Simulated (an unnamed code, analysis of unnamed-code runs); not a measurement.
# Charge state 0 of V_Cl in SrClF (P4/nmm), part 2 of 2

Aim: the structure, spin and electronic states of V_Cl in SrClF (P4/nmm) with charge 0. The model is a cell of 24 host atoms with 1 Cl taken out.

unnamed code; plane-wave PAW DFT, LDA; relaxation and single points of a defect supercell.

So far: The structure; Geometry, LDA.

**3. Single point on the relaxed structure**

Level of this step: plane-wave PAW DFT, LDA; single point of a neutral defect supercell on the structure relaxed with LDA (unnamed code).

The relaxed structure is kept and the sampling changed to a 2×2×2 shifted mesh. This run also reports how far each state near the gap is spread, and the spin density at the nuclei.

The sampling is now a 2×2×2 shifted mesh.

Contents of q0_M1.point/input.yaml:

```yaml
crystal:
  checkpoint: "../q0_M1.relax_smeared.run"
  host: checkpoint
basis:
  ecutwfc: 420
  xc_grid: 2
hamiltonian:
  xc: lda
kpoints:
  mp_grid: { grid: [2, 2, 2], shift: [0.5, 0.5, 0.5] }
magnetization:
  spin_polarized: true
  initial_magnetization: 1
  spin_locking: { lock_magnetization: hard }
scf:
  occupations: { method: fermi_dirac, width: 0.01 }
  max_iter: 100
output:
  forces: true
  eigenvalues: true
  charged_corrections:
    epsilon: [3.08, 3.08, 3.02]
    static_epsilon: [7.75, 7.75, 7.61]
    defect_position: [0.321948, 0.571948, 0.25]
  eigenstates: { localisation: true }
  populations: true
  efg: {}
  band_densities: [{ bands: [v1, v1] }, { bands: [c1, c1] }]
  write_density: true
  write_potential: true
  volumetric_format: npy
  elf: true
checkpoint:
  write: "../q0_M1.point.run"
  compress: false
  write_wavefunctions: false
  write_every: 100000
```

Launch:

```
$ dft run input.yaml --threads 4 --pin off --max-ram 7536MiB --backend cpu --events-out ev --progress --plain --runs-dir out
```

Numbers of over 12 decimals in the logs are rounded to 6 here.

What it wrote:

```text
[...]
crystal.checkpoint: the structure is that of <dir>, a `relax` run, at its step 5: its result, under lda at a charge of 0 e; 23 atoms read, 0 with a starting moment; no density is read with it (checkpoint.read); crystal.structure_sha256 for this input is
Sr: output.efg is read without spin–orbit coupling, which moves field gradients at and beside such atoms by some per cent and up to a factor of two; PAW files take it under magnetization.noncollinear and magnetization.spin_orbit
[...]
Crystal: 23 atoms, lattice volume = 439.038 Å³
Basis set: ecut = 420 eV, 8603 PW (Γ), exchange–correlation on 120×120×120 points (8 copies of the dense FFT grid, shifted against one another)
Bands: 116, of which v1, the nominal top of the filled ones, is band 93 counted from 1 (92 counted from 0)
Symmetry: 1 space group operations
[...]
k-points: 4 of 8 (time reversal used)
[...]
Starting moments: Σ|m| = 1 μB on 23 of 23 sites
[...]
SCF iter   1: F=—  HF=-41297.424257 eV  |F-HF|=—  |Δ(HF+E_count)|=         —  Δρ=8.63e-2 (↑8.63e-2 ↓8.43e-2)  dr2=1.29e2  dr2_m=3.82e-2  M=1.000 μB ∫|m|=1.018 μB  β_m=0.30  ethr=3.10e-3  ⟨swp⟩=10.6  Hψ=5655  notcnv=0  defer=36
[...]
SCF iter  11: F=-41266.518965 eV  HF=-41266.518965 eV  |F-HF|=6.56e-8  |Δ(HF+E_count)|=   2.22e-9  Δρ=2.66e-6 (↑2.59e-6 ↓2.66e-6)  dr2=7.59e-8  dr2_m=1.95e-11  M=1.000 μB ∫|m|=1.006 μB  ethr=5.41e-11  ⟨swp⟩=22.6  Hψ=9381  notcnv=0
SCF 1 converged in 11 iterations: F = -41266.518965 eV  dr2 = 7.59e-8
[...]
SCF converged after 11 iterations
[...]
Magnetization: 1.0000 μB (93.0000 up, 92.0000 down)
Absolute magnetization: 1.0057 μB (∫|ρ↑−ρ↓|, with the PAW one-centre terms)
[...]
Per-site moments (μB) at R_I (Å): [(0.014859, 1.002416), (0.014865, 1.002367), (0.014871, 1.002460), [... 20 left out ...]
Free energy (F): -41266.518965 eV
[...]
Internal energy: -41266.518965 eV  (E = F + TS)
E sigma→0 (E₀):  -41266.518965 eV
Fermi energy:    9.722470 (↑ 10.005563, ↓ 7.262831) eV
[...]
--- Forces (eV/Å), atoms counted from 1 ---
  atom   1  Sr     0.08474949     0.08485297    -0.02980713
  atom   2  Sr    -0.08396258     0.08395208    -0.02945303
  atom   3  Sr     0.08454077    -0.08433446    -0.02892207
  atom   4  Sr    -0.08490796    -0.08457920    -0.02983431
  atom   5  Sr    -0.00038322     0.00000404     0.08063664
  [... 7 atoms left out ...]
  atom  13  Cl     0.03008964     0.02970098    -0.03574159
  [... 3 atoms left out ...]
  atom  17  F      0.00026923    -0.08757170     0.06310825
  [... 1 atom left out ...]
  atom  19  F     -0.00003672     0.08783354     0.06267338
  [... 2 atoms left out ...]
  atom  22  F      0.08818261     0.00024679     0.06325869
  atom  23  F     -0.08751557     0.00071320     0.06300881
  max |Σ_I F_I| component: 1.83e-5 eV/Å
--- PAW observables at the nuclei: V_zz in 10²¹ V/m², potentials from the cell's mean, atoms counted from 1 ---
  atom   1  Sr V_zz =    +0.958803   η = 0.3249   by run symmetry: allowed
            electrostatic potential = -5509.129915 V   contact ρ = 399263.364825 e/Å³   contact ρ_s (e/Å³): all electrons +0.944300, valence +0.937657
  atom   2  Sr V_zz =    +0.959501   η = 0.3186   by run symmetry: allowed
[...]
atom   3  Sr V_zz =    +0.960686   η = 0.3233   by run symmetry: allowed
[...]
atom   4  Sr V_zz =    +0.957484   η = 0.3235   by run symmetry: allowed
[...]
atom   5  Sr V_zz =    +2.259902   η = 0.0016   by run symmetry: allowed
[...]
atom  13  Cl V_zz =    -1.703114   η = 0.3765   by run symmetry: allowed
[...]
atom  17  F  V_zz =    +0.668214   η = 0.0510   by run symmetry: allowed
[...]
atom  19  F  V_zz =    +0.668336   η = 0.0509   by run symmetry: allowed
[...]
atom  22  F  V_zz =    +0.668678   η = 0.0527   by run symmetry: allowed
[...]
atom  23  F  V_zz =    +0.668800   η = 0.0521   by run symmetry: allowed
[...]
--- Band table (eV; the first three rows and the last of 8) ---
[...]
[... further k-points left out ...]
--- Löwdin populations: 23 sites ---
  site symbol       q [e]    m [muB]
     0     Sr      8.3816     0.0820
     1     Sr      8.3816     0.0820
     2     Sr      8.3816     0.0820
     3     Sr      8.3816     0.0820
     4     Sr      8.3952     0.0932
  [... 7 atoms left out ...]
    12     Cl      7.6827     0.0071
  [... 3 atoms left out ...]
    16      F      7.7659     0.0048
  [... 1 atom left out ...]
    18      F      7.7659     0.0048
  [... 2 atoms left out ...]
    21      F      7.7659     0.0048
    22      F      7.7659     0.0048
  spilling = 0.011632 (of n_electrons = 185.000000)
--- Band densities, each state counted as filled ---
  window                                       electrons  max residual (eV)  cut levels
  bands: [v1, v1]                    1.000000 + 1.000000             3.4e-4           0
  bands: [c1, c1]                    1.000000 + 1.000000             3.4e-4           2
```

Run time: 17 s. Hardware: 4 threads of AMD EPYC 9R14 (Zen 4), shared host; peak memory 1.4 GiB.

Reading the cycles: dr2 is the Hartree energy of the density residual (eV), the measure of convergence; HF is the Harris–Foulkes estimate of the energy, which meets the free energy F at convergence.

Under LDA at a 2×2×2 shifted mesh the largest force component on this structure is 0.09 eV/Å.

From eigenstates.tsv, first k-point; energies on the run's zero. The participation number counts the atoms that a state is spread over, of 23; bands count from 0.

| spin | band | energy (eV) | occupation | participation | largest share on | share |
| --- | --- | --- | --- | --- | --- | --- |
| down | 86 | 4.295 | 1.00 | 7.9 | Cl11 | 0.18 |
| down | 87 | 4.420 | 1.00 | 7.7 | Cl10 | 0.25 |
| down | 88 | 4.433 | 1.00 | 6.5 | Cl9 | 0.23 |
| down | 89 | 4.439 | 1.00 | 6.2 | Cl9 | 0.24 |
| down | 90 | 4.445 | 1.00 | 6.3 | Cl9 | 0.31 |
| down | 91 | 4.445 | 1.00 | 6.3 | Cl11 | 0.31 |
| down | 92 | 10.297 | 0.00 | 12.6 | Sr5 | 0.13 |
| down | 93 | 11.777 | 0.00 | 13.0 | Sr1 | 0.13 |
| down | 94 | 11.778 | 0.00 | 13.0 | Sr2 | 0.13 |
| down | 95 | 12.124 | 0.00 | 13.6 | Sr5 | 0.18 |
| down | 96 | 12.338 | 0.00 | 16.7 | Sr5 | 0.11 |
| up | 87 | 4.414 | 1.00 | 7.6 | Cl10 | 0.25 |
| up | 88 | 4.428 | 1.00 | 6.3 | Cl9 | 0.24 |
| up | 89 | 4.429 | 1.00 | 6.5 | Cl9 | 0.23 |
| up | 90 | 4.440 | 1.00 | 6.3 | Cl9 | 0.31 |
| up | 91 | 4.440 | 1.00 | 6.3 | Cl11 | 0.31 |
| up | 92 | 9.476 | 1.00 | 12.3 | Sr5 | 0.13 |
| up | 93 | 11.430 | 0.00 | 12.0 | Sr1 | 0.15 |
| up | 94 | 11.431 | 0.00 | 12.0 | Sr2 | 0.15 |
| up | 95 | 11.913 | 0.00 | 11.7 | Sr5 | 0.22 |
| up | 96 | 12.321 | 0.00 | 16.4 | Sr5 | 0.12 |
| up | 97 | 12.332 | 0.00 | 17.8 | Sr7 | 0.11 |

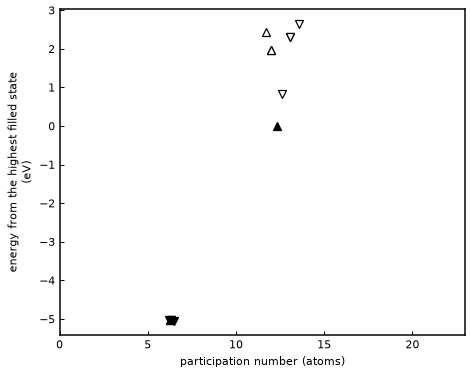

States next to the filling edge at the first k-point: energy against spread. Filled marks are occupied, open marks empty; triangles up and down are the spins.

Under LDA at the first k-point of a 2×2×2 shifted mesh, the highest filled state is spin up, spread over 12 of 23 atoms, and the lowest empty one, 0.82 eV above it, is spin down, spread over 13 of 23 atoms.

Löwdin populations of the atoms near the centre, and their excess over far atoms of the same element, which can also hold differences between inequivalent host sites (the log counts sites from 0):

```
atom  distance from the centre (Å)  electrons  excess
 Sr5                          2.99      8.395   0.061
 Sr4                          3.04      8.382   0.047
 Sr2                          3.04      8.382   0.047
 Sr3                          3.04      8.382   0.047
 Sr1                          3.05      8.382   0.047
 F22                          3.12      7.766  -0.001
 F19                          3.12      7.766  -0.001
 F17                          3.12      7.766  -0.001
```

The atoms' spheres hold 0.15 of the 1 μB, none over 0.02 μB.

Contact couplings A = (2/3) μ0 ge μB gN μN ρs / (2S h), for each element's most abundant magnetic isotope:

| atom | isotope | distance from the centre (Å) | contact spin density (e/Å³) | A (MHz) |
| --- | --- | --- | --- | --- |
| F22 | 19F | 3.12 | 0.103 | 64.0 |
| F19 | 19F | 3.12 | 0.103 | 64.0 |
| F17 | 19F | 3.12 | 0.103 | 64.0 |
| F23 | 19F | 3.12 | 0.103 | 64.0 |
| Sr3 | 87Sr | 3.04 | 0.945 | -27.2 |
| Sr2 | 87Sr | 3.04 | 0.945 | -27.2 |
| Sr4 | 87Sr | 3.04 | 0.945 | -27.2 |
| Sr1 | 87Sr | 3.05 | 0.944 | -27.2 |
| Sr5 | 87Sr | 2.99 | 0.731 | -21.1 |
| F16 | 19F | 4.81 | 0.0296 | 18.5 |

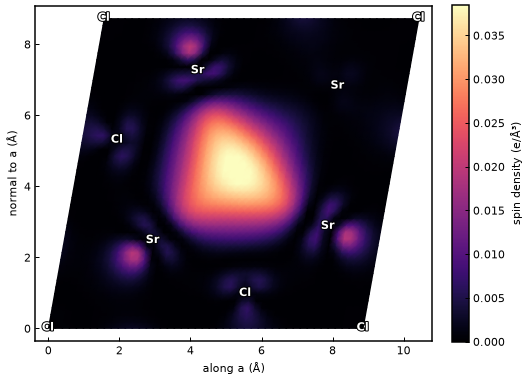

Spin density in the ab plane at fractional z = 0.250, through the centre, with atoms of Sr and Cl within 0.45 Å of it.

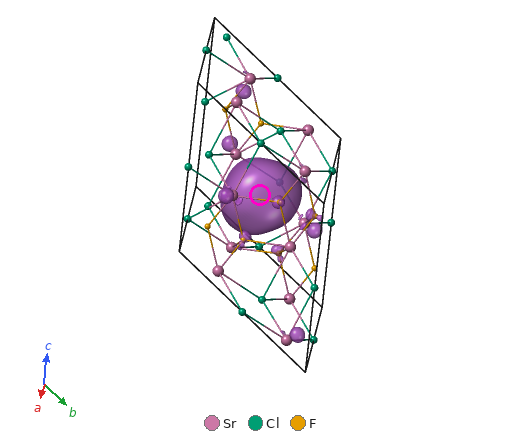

Surface of spin density = 0.0081 e/Å³, which holds about 70 % of the integral of its size. A ring marks the centre wherever it is empty.

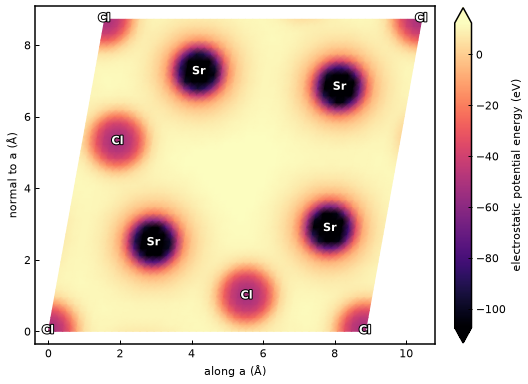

Electrostatic potential energy in the ab plane at fractional z = 0.250, through the centre, with atoms of Sr and Cl within 0.45 Å of it. With pseudopotentials it is smooth inside the atoms' cores, unlike the true potential.

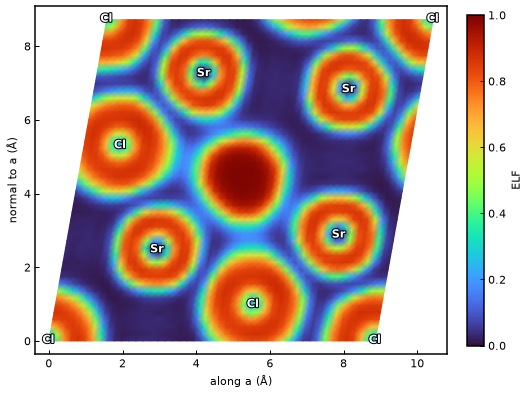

ELF in the ab plane at fractional z = 0.250, through the centre, with atoms of Sr and Cl within 0.45 Å of it. It is the smooth field of the valence electrons, not physical close to the nuclei.

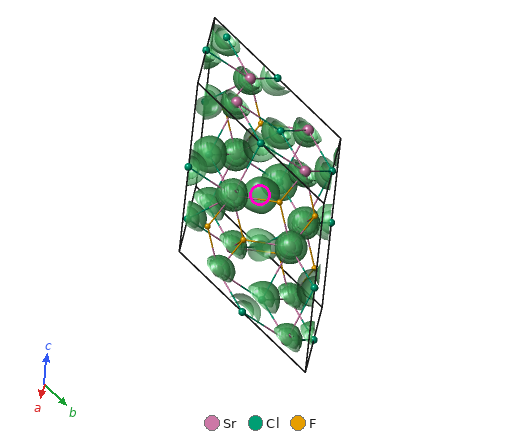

Surface of ELF = 0.85. A ring marks the centre wherever it is empty.

From the caveats of place-levels on the LDA run of this state at a 2×2×2 shifted mesh, each cut to its opening words:

- charge 0 (1 μB): its alignment with the host at atomic sites is doubtful: the cell is too small to show whether the defect's potential has decayed: take a larger one

**4. Summary of results**

```yaml
charge: 0
total_moment: 1.00 μB, locked in the input
energy_gained_in_the_first_finished_relaxation_of_this_state_as_set_up: 0.43 eV, from the randomly displaced start
largest_displacement_from_the_ideal_sites: 0.03 Å
atoms_nearest_to_the_centre: Sr 2.99, Sr 3.04, Sr 3.04, Sr 3.04, Sr 3.05, F 3.12, F 3.12, F 3.12, F 3.12 Å
highest_filled_state_at_the_first_k_point: spin up, spread over 12 of 23 atoms
lowest_empty_state_at_the_first_k_point: 0.82 eV above it, spin down, spread over 13 of 23 atoms
largest_contact_hyperfine_coupling: 64 MHz (19F, F22)
```

In words: At charge 0 the cell relaxes by 0.43 eV from its start (a figure that depends in part on that start) in its first finished relaxation; after the last one (LDA) atoms stand up to 0.03 Å from the ideal sites; at the first k-point the highest filled state is spread over 12 of 23 atoms and the lowest empty one lies 0.82 eV above it. place-levels (LDA) holds charge 0 at 1 μB, and puts (+1/0) at 4.45 eV above the valence top, with a gap of 5.52 eV. The energy fell by 0.431 eV from the randomly displaced start; against the sites as typed, Cl12 ends farthest off, by 0.03 Å, once the mean shift is taken out. Limits: the images are only 8.0 Å apart; LDA makes the gap too small and tends to spread out bound carriers.

[Logs are printed without paths, hosts, clocks, repeated set-up lines and the standing remarks that a program may print on its own settings, such as how far it seeks lower states.]

[Hosts, paths, dates, database ids (printed as entryN), source tags and the programs' standing remarks are cut or masked in the printed files.]

[A defect's name tells the site on which it was built; relaxed atoms can leave that site.]

[For some hosts the program warned that the k-mesh of the response run may be too coarse for force constants and the static dielectric constant; such warnings are not shown here.]
